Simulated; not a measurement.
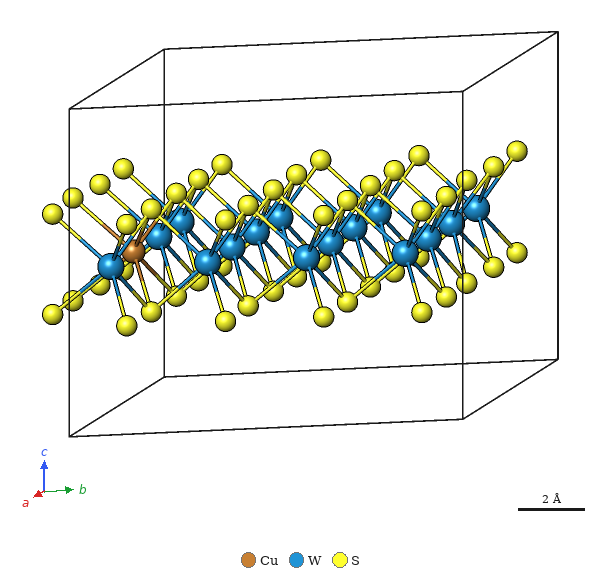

*The structure as given in the input (ball-and-stick view of the cell of the calculation, with the vacuum cut short, seen slightly off an axis; bonded neighbours outside the cell are drawn too). An atom can appear more than once, as a periodic image.*

**Run report: CuW₁₅S₃₂, geometry relaxation (part 1 of 4)**

The run: geometry relaxation of CuW₁₅S₃₂ (defect cell, 48 atoms in the cell). Method and program: DFT PBE+D3(BJ), scalar-relativistic, plane waves, PAW, spin-polarised.

The structure derives from a Materials Project entry. It belongs to a series of runs on one base structure; here: Cu on a W site (c), charge +0, atoms relaxed at the host's cell, started again with a moment of 3 μB.

Input file
```yaml
crystal:
  lattice:
    - [6.3194333884, -10.9455797038, 0.0]
    - [6.3194333884, 10.9455797038, 0.0]
    - [0.0, 0.0, 16.939467192]
  atoms:
    - { symbol: Cu, position: [0.6666666667, 0.0833333333, 0.0], spin: 3.0 }
    - { symbol: W, position: [0.4173943663, 0.0867717849, 0.0] }
    - { symbol: W, position: [0.1664299702, 0.0828599404, 0.0] }
    - { symbol: W, position: [0.9193774186, 0.0867717849, 0.0] }
    - { symbol: W, position: [0.6632282151, 0.3326056337, 0.0] }
    - { symbol: W, position: [0.4159468938, 0.3340531062, 0.0] }
    - { symbol: W, position: [0.1681062125, 0.3340531062, 0.0] }
    - { symbol: W, position: [0.9193774186, 0.3326056337, 0.0] }
    - { symbol: W, position: [0.6671400596, 0.5835700298, 0.0] }
    - { symbol: W, position: [0.4159468938, 0.5818937875, 0.0] }
    - { symbol: W, position: [0.1664299702, 0.5835700298, 0.0] }
    - { symbol: W, position: [0.9164323018, 0.5828646036, 0.0] }
    - { symbol: W, position: [0.6632282151, 0.8306225814, 0.0] }
    - { symbol: W, position: [0.4173943663, 0.8306225814, 0.0] }
    - { symbol: W, position: [0.1671353964, 0.8335676982, 0.0] }
    - { symbol: W, position: [0.9164323018, 0.8335676982, 0.0] }
    - { symbol: S, position: [0.8416880482, 0.1708440241, 0.9055675658] }
    - { symbol: S, position: [0.5791559759, 0.1708440241, 0.9055675658] }
    - { symbol: S, position: [0.3319045809, 0.1673241313, 0.9069319335] }
    - { symbol: S, position: [0.0854195504, 0.1673241313, 0.9069319335] }
    - { symbol: S, position: [0.8322090322, 0.4144180643, 0.9077788901] }
    - { symbol: S, position: [0.5826758687, 0.4180954191, 0.9069319335] }
    - { symbol: S, position: [0.3333333333, 0.4166666667, 0.9063028711] }
    - { symbol: S, position: [0.0854195504, 0.4180954191, 0.9069319335] }
    - { symbol: S, position: [0.8337938779, 0.666896939, 0.906782975] }
    - { symbol: S, position: [0.5826758687, 0.6645804496, 0.9069319335] }
    - { symbol: S, position: [0.3319045809, 0.6645804496, 0.9069319335] }
    - { symbol: S, position: [0.083103061, 0.666896939, 0.906782975] }
    - { symbol: S, position: [0.8322090322, 0.9177909678, 0.9077788901] }
    - { symbol: S, position: [0.5791559759, 0.9083119518, 0.9055675658] }
    - { symbol: S, position: [0.3355819357, 0.9177909678, 0.9077788901] }
    - { symbol: S, position: [0.083103061, 0.9162061221, 0.906782975] }
    - { symbol: S, position: [0.8416880482, 0.1708440241, 0.0944324342] }
    - { symbol: S, position: [0.5791559759, 0.1708440241, 0.0944324342] }
    - { symbol: S, position: [0.3319045809, 0.1673241313, 0.0930680665] }
    - { symbol: S, position: [0.0854195504, 0.1673241313, 0.0930680665] }
    - { symbol: S, position: [0.8322090322, 0.4144180643, 0.0922211099] }
    - { symbol: S, position: [0.5826758687, 0.4180954191, 0.0930680665] }
    - { symbol: S, position: [0.3333333333, 0.4166666667, 0.0936971289] }
    - { symbol: S, position: [0.0854195504, 0.4180954191, 0.0930680665] }
    - { symbol: S, position: [0.8337938779, 0.666896939, 0.093217025] }
    - { symbol: S, position: [0.5826758687, 0.6645804496, 0.0930680665] }
    - { symbol: S, position: [0.3319045809, 0.6645804496, 0.0930680665] }
    - { symbol: S, position: [0.083103061, 0.666896939, 0.093217025] }
    - { symbol: S, position: [0.8322090322, 0.9177909678, 0.0922211099] }
    - { symbol: S, position: [0.5791559759, 0.9083119518, 0.0944324342] }
    - { symbol: S, position: [0.3355819357, 0.9177909678, 0.0922211099] }
    - { symbol: S, position: [0.083103061, 0.9162061221, 0.093217025] }
  host:
    lattice:
      - [3.1597166942, 0.0, 0.0]
      - [-1.5798583471, 2.7363949259, 0.0]
      - [0.0, 0.0, 16.939467192]
    atoms:
      - { symbol: W, position: [0.3333333333, 0.6666666667, 0.0] }
      - { symbol: S, position: [0.6666666667, 0.3333333333, 0.9069626205] }
      - { symbol: S, position: [0.6666666667, 0.3333333333, 0.0930373795] }
basis:
  ecutwfc: 420
  xc_grid: 2
kpoints:
  mp_grid: { grid: [2, 2, 2], shift: [0.0, 0.0, 0.0] }
hamiltonian:
  xc: pbe
  dispersion: d3bj
scf:
  occupations: { method: gaussian, width: 0.01 }
output:
  forces: true
  stress: false
  eigenvalues: true
  populations: true
  charged_corrections:
    defect_position: [0.66666667, 0.08333333, 0.0]
    epsilon: [[5.6101, 0.0, 0.0], [0.0, 5.6101, 0.0], [0.0, 0.0, 1.4325]]
  write_density: true
  write_potential: true
  elf: true
  volumetric_format: npy
magnetization:
  spin_polarized: true
relax:
  adjacent_minimum: "off"
  f_tol: 0.025
  max_steps: 45
```

Hardware: 4 threads of Intel Xeon (Granite Rapids), 192 GiB of memory available, shared host.

Launch command:
```bash
dft run input.yaml --threads 4 --pin off --max-ram 10240MiB --backend cpu --events-out ev --progress --plain --runs-dir out
```

Log
```
Engine: dft, x86_64-unknown-linux-gnu
Pseudopotentials: kind: paw
Pseudopotential: Cu, paw, valence charge 19, recommended cutoff 420 eV (normal), Cu.paw
Pseudopotential: W, paw, valence charge 14, recommended cutoff 420 eV (normal), W.paw
Pseudopotential: S, paw, valence charge 6, recommended cutoff 420 eV (normal), S.paw
Functional definition: PBE
  parameter kappa = 0.804
  parameter beta = 0.06672455060314922
  exchange = pbe_x(kappa = kappa, mu = beta*pi^2/3)
  correlation = pbe_c(beta = beta)
Crystal: 48 atoms, lattice volume = 2343.401 Å³
Basis set: ecut = 420 eV, 45813 PW (Γ), exchange–correlation on 180×180×240 points (8 copies of the dense FFT grid, shifted against one another)
Bands: 260, of which v1, the nominal top of the filled ones, is band 211 counted from 1 (210 counted from 0)
Symmetry: 12 space group operations
Space group: P-6m2 (ITA 187), of the structure as read, at distance tolerance 1.3e-4 Å
Magnetic group: BNS 187.209 (UNI 1439), of the structure as read, at distance tolerance 1.3e-4 Å
k-points: 4 of 8
Non-local potential: Cu, projectors of the file, l = 0: 3, l = 1: 2, l = 2: 3, l = 3: 1
Non-local potential: W, projectors of the file, l = 0: 3, l = 1: 2, l = 2: 2, l = 3: 1
Non-local potential: S, projectors of the file, l = 0: 2, l = 1: 2, l = 2: 2
PAW form: soft (Blöchl's): semilocal exchange-correlation on the pseudo side does not see the compensation charge
PAW one-centre angular grid: Cu, 590 points (default); XC on 64 Gauss nodes
PAW one-centre angular grid: W, 590 points (default); XC on 64 Gauss nodes
PAW one-centre angular grid: S, 110 points (default); XC on 64 Gauss nodes
Initial density: superposition of atomic densities (neutral atoms: chi_scale 0, normalization atom)
Starting moments: Σ|m| = 3 μB on 1 of 48 sites
Initial wavefunctions: pseudopotential atomic-orbital guess
Functional: x = pbe(κ = 0.804, μ = 0.2195149727645171), c = pbe(β = 0.06672455060314922)
SCF iter   1: F=—  HF=-191326.062954 eV  |F-HF|=—  |Δ(HF+E_count)|=         —  Δρ=5.83e-2 (↑3.42e-2 ↓5.83e-2)  dr2=2.05e2  dr2_m=3.50e0  M=5.000 μB ∫|m|=5.019 μB  β_m=1.00  ethr=3.10e-3  ⟨swp⟩=7.8  Hψ=9266  notcnv=0  defer=55
preconditioner: auto → Resta (q_TF=auto, 2.049 Å⁻¹)  ε∞=3.3  [insulator: Δε(μ)=0.884 eV  Ē_g=8.575 eV  σ=0.010 eV  W_gap=1.00  n_scr=316 (ndim 8)  ℏωp=13.1 eV  f_vac=0.598  D(μ)=0.00/eV (n_scr^D=0)  ε∞_Penn≈3.3  vacuum switching on, ρ_ref=5.3e-3 e/Å³]
spin=Collinear: Resta preconditioning applied to the charge; magnetization (m = ρ↑ − ρ↓) channel mixes plain (no charge-response kernel on spin).
SCF iter   2: F=—  HF=-191334.783196 eV  |F-HF|=—  |Δ(HF+E_count)|=    8.72e0  Δρ=7.19e-2 (↑1.74e-2 ↓7.19e-2)  dr2=7.53e1  dr2_m=3.86e1  M=0.472 μB ∫|m|=0.551 μB  β_m=0.30  ethr=3.10e-3  ⟨swp⟩=4.5  Hψ=5694  notcnv=0  defer=342
preconditioner: auto → LDOS  [metal: Δε(μ)=0.004 eV  Ē_g=8.867 eV  σ=0.010 eV  W_gap=0.21  n_scr=316 (ndim 8)  ℏωp=13.1 eV  f_vac=0.598  D(μ)=65.78/eV (n_scr^D=450)]
spin=Collinear: LDOS preconditioning applied to the charge; magnetization (m = ρ↑ − ρ↓) channel mixes plain (no charge-response kernel on spin).
SCF iter   3: F=—  HF=-191316.522192 eV  |F-HF|=—  |Δ(HF+E_count)|=    1.83e1  Δρ=4.49e-2 (↑1.54e-2 ↓4.49e-2)  dr2=2.77e1  dr2_m=1.77e1  M=1.000 μB ∫|m|=1.027 μB  β_m=0.30  ethr=3.10e-3  ⟨swp⟩=3.8  Hψ=5726  notcnv=0  defer=330
SCF iter   4: F=—  HF=-191317.411569 eV  |F-HF|=—  |Δ(HF+E_count)|=   8.89e-1  Δρ=5.32e-2 (↑2.48e-2 ↓5.32e-2)  dr2=1.30e2  dr2_m=4.48e0  M=5.000 μB ∫|m|=5.033 μB  β_m=1.00  ethr=3.10e-3  ⟨swp⟩=4.0  Hψ=4450  notcnv=0  defer=298
SCF iter   5: F=—  HF=-191316.624569 eV  |F-HF|=—  |Δ(HF+E_count)|=   7.87e-1  Δρ=5.33e-2 (↑1.68e-2 ↓5.33e-2)  dr2=2.96e1  dr2_m=2.60e1  M=1.000 μB ∫|m|=1.098 μB  β_m=0.30  ethr=3.10e-3  ⟨swp⟩=3.8  Hψ=5679  notcnv=0  defer=336
SCF iter   6: F=—  HF=-191316.084920 eV  |F-HF|=—  |Δ(HF+E_count)|=   5.40e-1  Δρ=3.99e-2 (↑8.48e-3 ↓3.99e-2)  dr2=2.27e1  dr2_m=1.23e1  M=1.000 μB ∫|m|=1.089 μB  β_m=0.30  ethr=3.10e-3  ⟨swp⟩=2.2  Hψ=3355  notcnv=0  defer=314
SCF iter   7: F=—  HF=-191315.387155 eV  |F-HF|=—  |Δ(HF+E_count)|=   6.98e-1  Δρ=3.05e-2 (↑3.55e-3 ↓3.05e-2)  dr2=1.77e1  dr2_m=5.89e0  M=1.000 μB ∫|m|=1.088 μB  β_m=0.30  ethr=3.10e-3  ⟨swp⟩=2.0  Hψ=2710  notcnv=0  defer=314
SCF iter   8: F=—  HF=-191314.458490 eV  |F-HF|=—  |Δ(HF+E_count)|=   9.29e-1  Δρ=2.33e-2 (↑2.07e-3 ↓2.33e-2)  dr2=1.29e1  dr2_m=2.82e0  M=1.000 μB ∫|m|=1.089 μB  β_m=0.30  ethr=3.10e-3  ⟨swp⟩=2.0  Hψ=2554  notcnv=0  defer=314
SCF iter   9: F=—  HF=-191312.933830 eV  |F-HF|=—  |Δ(HF+E_count)|=    1.52e0  Δρ=1.54e-2 (↑1.54e-3 ↓1.54e-2)  dr2=5.62e0  dr2_m=1.28e0  M=1.000 μB ∫|m|=1.094 μB  β_m=0.30  ethr=3.07e-3  ⟨swp⟩=2.0  Hψ=2794  notcnv=0  defer=310
SCF iter  10: F=—  HF=-191312.391732 eV  |F-HF|=—  |Δ(HF+E_count)|=   5.42e-1  Δρ=1.02e-2 (↑1.12e-3 ↓1.02e-2)  dr2=2.32e0  dr2_m=5.81e-1  M=1.000 μB ∫|m|=1.095 μB  β_m=0.30  ethr=1.33e-3  ⟨swp⟩=2.0  Hψ=2722  notcnv=0  defer=324
SCF iter  11: F=—  HF=-191312.124442 eV  |F-HF|=—  |Δ(HF+E_count)|=   2.67e-1  Δρ=4.28e-3 (↑4.28e-3 ↓2.22e-3)  dr2=9.21e-1  dr2_m=2.86e-2  M=1.554 μB ∫|m|=1.605 μB  β_m=0.30  ethr=5.51e-4  ⟨swp⟩=3.0  Hψ=3617  notcnv=0  defer=324
SCF iter  12: F=—  HF=-191312.183076 eV  |F-HF|=—  |Δ(HF+E_count)|=   5.86e-2  Δρ=6.45e-3 (↑5.88e-4 ↓6.45e-3)  dr2=9.66e-1  dr2_m=2.16e-1  M=1.000 μB ∫|m|=1.105 μB  β_m=0.30  ethr=2.19e-4  ⟨swp⟩=2.5  Hψ=3857  notcnv=0  defer=324
SCF iter  13: F=—  HF=-191312.088360 eV  |F-HF|=—  |Δ(HF+E_count)|=   9.47e-2  Δρ=2.66e-3 (↑2.66e-3 ↓8.48e-4)  dr2=8.45e-2  dr2_m=6.21e-2  M=1.002 μB ∫|m|=1.105 μB  β_m=0.30  ethr=2.19e-4  ⟨swp⟩=3.8  Hψ=3860  notcnv=0  defer=325
SCF iter  14: F=—  HF=-191312.086343 eV  |F-HF|=—  |Δ(HF+E_count)|=   2.02e-3  Δρ=2.34e-3 (↑7.53e-4 ↓2.34e-3)  dr2=5.05e-2  dr2_m=5.03e-2  M=1.000 μB ∫|m|=1.097 μB  β_m=0.30  ethr=2.01e-5  ⟨swp⟩=3.9  Hψ=4652  notcnv=0  defer=327
SCF iter  15: F=—  HF=-191312.086980 eV  |F-HF|=—  |Δ(HF+E_count)|=   6.37e-4  Δρ=1.46e-3 (↑7.14e-4 ↓1.46e-3)  dr2=1.15e-2  dr2_m=2.52e-2  M=1.000 μB ∫|m|=1.094 μB  β_m=0.30  ethr=1.20e-5  ⟨swp⟩=2.2  Hψ=2247  notcnv=0  defer=328
Mixer restart at iter 15: flushing history
spin-set hold released at iteration 15 (site moments contracting): the magnetisation degrees of freedom join the quasi-Newton model from the next iteration; the mixer history was flushed
SCF iter  16: F=—  HF=-191312.086461 eV  |F-HF|=—  |Δ(HF+E_count)|=   5.19e-4  Δρ=1.21e-3 (↑4.19e-4 ↓1.21e-3)  dr2=1.37e-2  dr2_m=1.41e-2  M=1.000 μB ∫|m|=1.093 μB  β_m=0.65  ethr=2.74e-6  ⟨swp⟩=1.4  Hψ=1756  notcnv=0  defer=328
SCF iter  17: F=—  HF=-191312.085847 eV  |F-HF|=—  |Δ(HF+E_count)|=   6.14e-4  Δρ=5.01e-4 (↑3.88e-4 ↓5.01e-4)  dr2=1.82e-2  dr2_m=7.40e-5  M=1.000 μB ∫|m|=1.086 μB  β_m=0.82  ethr=2.74e-6  ⟨swp⟩=2.0  Hψ=3484  notcnv=0  defer=328
SCF iter  18: F=—  HF=-191312.086955 eV  |F-HF|=—  |Δ(HF+E_count)|=   1.11e-3  Δρ=3.88e-4 (↑3.88e-4 ↓3.50e-4)  dr2=2.29e-2  dr2_m=1.18e-5  M=1.000 μB ∫|m|=1.085 μB  β_m=0.56  ethr=2.74e-6  ⟨swp⟩=4.2  Hψ=2792  notcnv=0  defer=330
SCF iter  19: F=—  HF=-191312.085586 eV  |F-HF|=—  |Δ(HF+E_count)|=   1.37e-3  Δρ=3.17e-4 (↑3.17e-4 ↓2.79e-4)  dr2=1.07e-2  dr2_m=1.01e-5  M=1.000 μB ∫|m|=1.086 μB  β_m=0.43  ethr=2.74e-6  ⟨swp⟩=3.8  Hψ=2956  notcnv=0  defer=331
SCF iter  20: F=—  HF=-191312.086295 eV  |F-HF|=—  |Δ(HF+E_count)|=   7.09e-4  Δρ=1.69e-4 (↑1.69e-4 ↓1.42e-4)  dr2=2.48e-3  dr2_m=8.88e-6  M=1.000 μB ∫|m|=1.086 μB  β_m=0.45  ethr=2.54e-6  ⟨swp⟩=2.0  Hψ=2105  notcnv=0  defer=328
SCF iter  21: F=—  HF=-191312.086872 eV  |F-HF|=—  |Δ(HF+E_count)|=   5.77e-4  Δρ=6.13e-5 (↑6.13e-5 ↓5.51e-5)  dr2=2.76e-4  dr2_m=6.97e-6  M=1.000 μB ∫|m|=1.086 μB  β_m=0.53  ethr=5.88e-7  ⟨swp⟩=2.0  Hψ=2421  notcnv=0  defer=328
SCF iter  22: F=—  HF=-191312.087156 eV  |F-HF|=—  |Δ(HF+E_count)|=   2.84e-4  Δρ=2.72e-5 (↑2.72e-5 ↓2.52e-5)  dr2=8.25e-5  dr2_m=1.11e-6  M=1.000 μB ∫|m|=1.086 μB  β_m=0.47  ethr=6.54e-8  ⟨swp⟩=2.6  Hψ=2917  notcnv=0  defer=328
SCF iter  23: F=—  HF=-191312.087116 eV  |F-HF|=—  |Δ(HF+E_count)|=   3.93e-5  Δρ=8.74e-6 (↑8.74e-6 ↓8.37e-6)  dr2=5.73e-6  dr2_m=2.61e-7  M=1.000 μB ∫|m|=1.086 μB  β_m=0.51  ethr=3.71e-9  ⟨swp⟩=22.5  Hψ=23146  notcnv=0
SCF iter  24: F=—  HF=-191312.087135 eV  |F-HF|=—  |Δ(HF+E_count)|=   1.87e-5  Δρ=4.29e-6 (↑2.77e-6 ↓4.29e-6)  dr2=1.26e-6  dr2_m=7.03e-8  M=1.000 μB ∫|m|=1.086 μB  β_m=0.57  ethr=1.36e-9  ⟨swp⟩=12.5  Hψ=17515  notcnv=0
SCF iter  25: F=-191312.087152 eV  HF=-191312.087152 eV  |F-HF|=7.28e-7  |Δ(HF+E_count)|=   1.67e-5  Δρ=2.47e-6 (↑1.96e-6 ↓2.47e-6)  dr2=7.63e-7  dr2_m=1.25e-8  M=1.000 μB ∫|m|=1.086 μB  ethr=2.99e-10  ⟨swp⟩=12.5  Hψ=16333  notcnv=0
SCF 1 converged in 25 iterations: F = -191312.087152 eV  dr2 = 7.63e-7
  greatest PAW one-centre occupation: 1.000 electrons in one spin orbital (limit 2), on the Cu atom at site 0 (counted from 0), in its partial waves of l = 0
relax step   1: F+E_penalty+E_count = -191312.08715242 eV  Δ(F+E_penalty+E_count) = +0.000e0 eV  max|allowed force component| = 9.697e-3 eV/Å  Δτ_max = 0.0000 Å  (25 SCF iters, dr2 threshold 1.56e-5 eV, accepted)
Initial density: handed on by an earlier stage of this run
Starting moments: Σ|m| = 3 μB on 1 of 48 sites; this step starts from the density that it was given
Initial wavefunctions: those handed on with the density
iter 1 solved again at ethr=1.81e-10 eV; its pass at ethr=3.10e-3 eV (dr2=7.60e-7 eV) is discarded
```

The PBE+D3(BJ) relaxation behind this (48 atoms in its input) took 3.9 min (wall time) on 4 threads of Intel Xeon 6975P-C (Granite Rapids). The machine was shared, and the program was a development build.
